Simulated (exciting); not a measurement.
# The O K absorption edge of MgO₂ from the Bethe–Salpeter equation

MgO₂ (space group R3̄m, No. 166); a = 3.210 Å and c = 10.482 Å. The all-electron program exciting solved the Bethe–Salpeter equation for the O K edge on LDA bands, with 14 empty bands on 4 × 4 × 4 k-points and a Lorentzian half width of 0.45 eV. The curves differ in how much of the interaction between the excited electron and the core hole they keep.

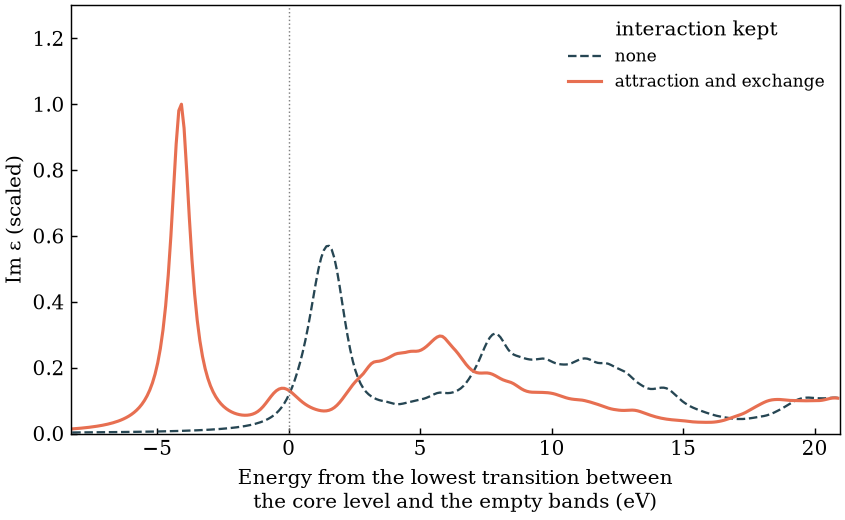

In the range drawn the curve without any interaction is highest at 1.5 eV, the one with the full interaction at −4.1 eV. Of the absorption drawn, the part below 3 eV rises from 31 to 44 %: the attraction between the electron and the hole moves weight down. The maximum at −4.1 eV lies under the onset: there the electron is bound to the core hole. On 64 k-points such energies aren't converged. With 64 k-points the small features at higher energy aren't all real. The computed onset is no measured edge energy, so only energy differences are shown. The run says nothing on whether this crystal structure is the stable one.

Wall times in the study that this comes from, which may hold more runs than are used here (exciting, LDA, LAPW, MgO2, 3 atoms), on shared hosts:

| run | k-mesh | empty bands | hardware | runs | wall time |
| --- | --- | --- | --- | --- | --- |
| SCF | 5×5×5 | – | 2 MPI ranks of Arm Neoverse V1 | 2 | 39 s each |
| core-level BSE | 4×4×4 | 14 | 2 MPI ranks of Arm Neoverse V1 | 1 | 6.8 min |
| independent-particle core spectrum, from stored matrix elements | 4×4×4 | 14 | 2 threads of Arm Neoverse V1 | 1 | 1.5 s |

Each time is that of one step. Some steps read the files of earlier runs, which need not all be listed here.
